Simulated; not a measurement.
# C$_{2}$H$_{6}$AlN (charge +3): single-point calculation

The run: single-point calculation of C$_{2}$H$_{6}$AlN, charge +3, multiplicity 2. Method and program: UKS PBE0/def2-TZVPP.

Some settings of this run were made unusual or wrong on purpose. The geometry comes from this level: PBE0-D4/def2-TZVP.

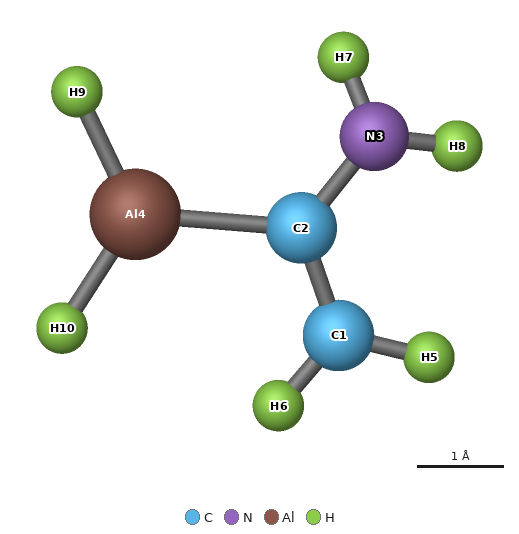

The structure (ball-and-stick view, seen on its broad side; atoms are numbered from 1 in the order of the input). Sticks mark near contacts.

**The input**
```yaml
crystal:
  periodic: [false, false, false]
  atoms:
    - {symbol: C, position_ang: [-1.255569, -0.183631, -0.625165]}
    - {symbol: C, position_ang: [-0.023185, -0.247101, -0.083136]}
    - {symbol: N, position_ang: [0.793577, -1.352853, -0.200996]}
    - {symbol: Al, position_ang: [0.467856, 1.337820, 0.934597]}
    - {symbol: H, position_ang: [-1.676572, -0.984283, -1.233288]}
    - {symbol: H, position_ang: [-1.887719, 0.680107, -0.459680]}
    - {symbol: H, position_ang: [1.779304, -1.225303, -0.057077]}
    - {symbol: H, position_ang: [0.571661, -2.029387, -0.915908]}
    - {symbol: H, position_ang: [1.933183, 1.476779, 1.540572]}
    - {symbol: H, position_ang: [-0.619235, 2.476651, 1.102979]}
basis:
  gaussian: {orbitals: def2-TZVPP, final_grid: {core_spheres: 5, valence_spheres: 4, degree: 11}, nuclear_model: gaussian}
total_charge: 3
magnetization: {spin_polarized: true, initial_magnetization: 1}
hamiltonian: {xc: {name: PBE0}}
```

Run on 2 threads of Arm Neoverse V1, 23 GiB of memory available, shared host.

Command:
```bash
dft run in.yaml --threads 2 --pin off --events-out ev --progress --plain --max-ram 4352MiB
```

**Log**
```
Functional definition: PBE0
  name "PBE0"
  cite "Adamo & Barone, J. Chem. Phys. 110, 6158 (1999) doi:10.1063/1.478522"
  cite "Perdew, Burke & Ernzerhof, Phys. Rev. Lett. 77, 3865 (1996) doi:10.1103/PhysRevLett.77.3865"
  parent pbe
  parameter a = 0.25
  parameter kappa = 0.804
  parameter beta = 0.06672455060314922
  exchange = (1 - a)*pbe_x(kappa = kappa, mu = beta*pi^2/3) + a*exact_x
  correlation = pbe_c(beta = beta)
1169 factors; their error is unknown
mean field evaluation 1: about -10103.8364 eV, gradient 1.1e2 eV
mean field evaluation 2: about -9174.9432 eV, gradient 2.9e2 eV
mean field evaluation 4: about -10199.3321 eV, gradient 2.9e1 eV
mean field evaluation 8: about -10207.0750 eV, gradient 3.0e0 eV
mean field evaluation 16: about -10207.2498 eV, gradient 3.3e-1 eV
mean field evaluation 32: about -10207.2511 eV, gradient 6.6e-3 eV
mean field evaluation 64: about -10207.2519 eV, gradient 1.9e-2 eV
mean field evaluation 96: about -10207.2201 eV, gradient 1.1e0 eV
mean field -10207.25203500 eV, -375.1095935624 hartree, gradient 1.8e-6 eV, S^2 0.827560; 10 other end points of the search recorded, 0 dependent functions left out
reference -10207.25206611 eV, -375.1095947056 hartree; 18, 17 occupied and 201, 202 virtual orbitals, 1169 factors
Total energy: -10207.25206611 eV, -375.1095947056 hartree
```

**What the run reported**

- outcome: converged
- total energy: −10207.2521 eV
- ⟨S²⟩: 0.828
- SCF solution under orbital rotations: stable
- wall time: 28 s (CPU time 54 s)
- peak memory: 0.74 GiB

The input was spoiled on purpose: charge. The run converged all the same; its numbers are those of the faulty input and shouldn't be used.
